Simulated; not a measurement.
# Structure of EuNi₂Ge₂

EuNi₂Ge₂ (space group I4/mmm, No. 139), with a = 4.136 Å and c = 10.064 Å. Cell and atoms were relaxed with PBE.

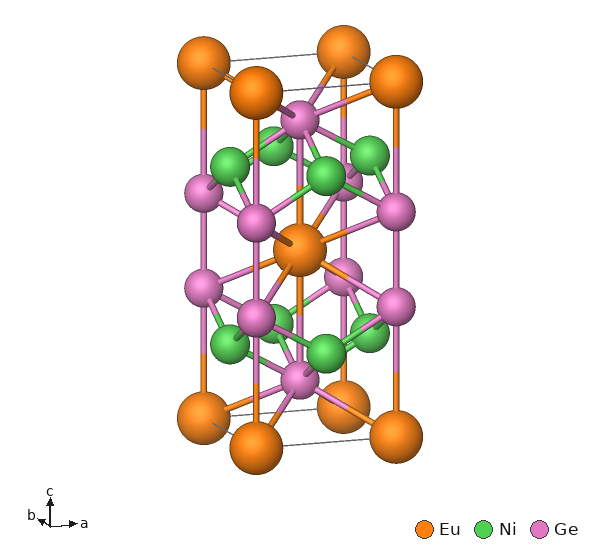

The picture shows more atoms than one cell owns: a corner is shared by eight cells, an edge by four and a face by two. That gives:

| element | place | drawn | share of each | atoms |
| --- | --- | --- | --- | --- |
| Eu | at a corner | 8 | 1/8 | 1 |
| Eu | inside | 1 | 1 | 1 |
| Ni | on a face | 8 | 1/2 | 4 |
| Ge | on an edge | 8 | 1/4 | 2 |
| Ge | inside | 2 | 1 | 2 |

So the cell holds 2 Eu, 4 Ni and 4 Ge, which is two formula units of EuNi₂Ge₂.

Its volume is 172.11 Å³ and the atoms in it weigh 829.22 u, so the density is 829.22 × 1.6605 / 172.11 = 8.00 g/cm³.

Run time: 82 s on 8 threads of Arm Neoverse V1, shared host (cell relaxation, PBE, spin-polarised, EuNi2Ge2, 5 atoms, k-mesh 10×10×10, cutoff 420 eV).
